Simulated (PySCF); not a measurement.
**HCl (SMILES Cl): BLYP/def2-TZVPPD**

Aim: the vertical ionisation energy of HCl at BLYP/def2-TZVPPD, from 2 runs. The job is set up through a Python script.

The calculation is run with PySCF 2.14.0.

4 further runs of the same task are left out: 4 set aside as unsound or not needed. Runs told in other sessions of the task aren't counted.

**The experiment to reproduce.**

NIST CCCBDB; in doubt, as an older value, an estimate or one at odds with other calculations quotes, for the gas: dipole moment 1.08 D.

How close the calculation comes is told below.

### Step 1. The molecule

HCl: 2 atoms, total charge 0, spin state singlet. As SMILES, `Cl`. The coordinates come from a PBE0-D4/def2-TZVP relaxation.

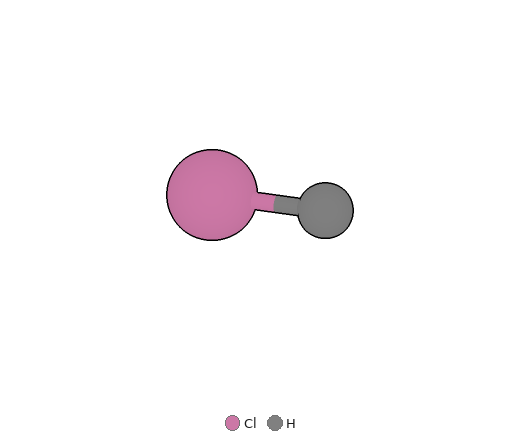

Viewed from a chosen angle; chlorine pink, hydrogen grey.

### Step 2. The energy at BLYP/def2-TZVPPD

File job.py:

```python
# Cl
from pyscf import gto, dft

molecule = gto.M(
    atom='''
Cl     1.031790    -0.337316     0.530635
H     -1.031790     0.337316    -0.530635
''',
    verbose=3,
    basis='def2-tzvppd',
    charge=0,
    spin=0,
    unit='bohr',
    max_memory=1860,
)

mf = dft.RKS(molecule)
mf.xc = 'blyp'
mf.conv_tol = 1e-10
mf.grids.level = 5
mf.kernel()
if not mf.converged:
    mf = mf.newton().run(mf.mo_coeff, mf.mo_occ)

energy = mf.e_tot
print('E = %.10f Eh' % energy)
```

Run with:

```bash
$ OMP_NUM_THREADS=1 python job.py
```

The log of the run:

```text
converged SCF energy = -460.815969326499
E = -460.8159693265 Eh
```

Run time: 2.7 s. Hardware: 1 thread of Arm Neoverse V1, shared host; peak memory 0.31 GiB.

### Step 3. The doublet cation at the same level

File run.py:

```python
from pyscf import gto, dft

system = gto.M(
    atom='''
Cl       0.546000      -0.178500       0.280800
H       -0.546000       0.178500      -0.280800
''',
    basis='def2-tzvppd',
    charge=1,
    verbose=3,
    max_memory=1860,
    spin=1,
)

mf = dft.UKS(system)
mf.xc = 'blyp'
mf.conv_tol = 1e-10
mf.grids.level = 5
mf.kernel()
if not mf.converged:
    mf = mf.newton().run(mf.mo_coeff, mf.mo_occ)

e_final = mf.e_tot
print('E = %.10f Eh' % e_final)
```

Run with:

```bash
$ OMP_NUM_THREADS=1 python run.py
```

The log of the run:

```text
converged SCF energy = -460.352276553531  <S^2> = 0.75289175  2S+1 = 2.0028897
E = -460.3522765535 Eh
```

It took 4.8 s on 1 thread of Arm Neoverse V1, shared host; peak memory 0.32 GiB.

### Step 4. Outcome

Level: BLYP/def2-TZVPPD.

| quantity | value |
| --- | --- |
| singlet HCl: total energy | -460.81597 Eh |
| singlet HCl: dipole moment | 1.05 D |
| singlet HCl: HOMO energy | -7.90 eV |
| singlet HCl: LUMO energy | -1.02 eV |
| singlet HCl: HOMO–LUMO gap | 6.88 eV |
| doublet cation: total energy | -460.35228 Eh |
| doublet cation: HOMO energy (highest over α and β) | -17.72 eV |
| doublet cation: LUMO energy (lowest over α and β) | -17.40 eV |
| doublet cation: ⟨S²⟩ | 0.753 |
| vertical ionisation energy (to the doublet cation) | 12.618 eV |

In words: The vertical ionisation energy comes to 12.62 eV (291 kcal/mol). The negative HOMO energy of the first species, 7.90 eV, lies 4.71 eV below that difference. At BLYP/def2-TZVPPD: Experiment gives 1.08 D for the dipole moment (NIST CCCBDB; in doubt, as an older value, an estimate or one at odds with other calculations), so the computed value is 0.03 D (2.6 %) too low.
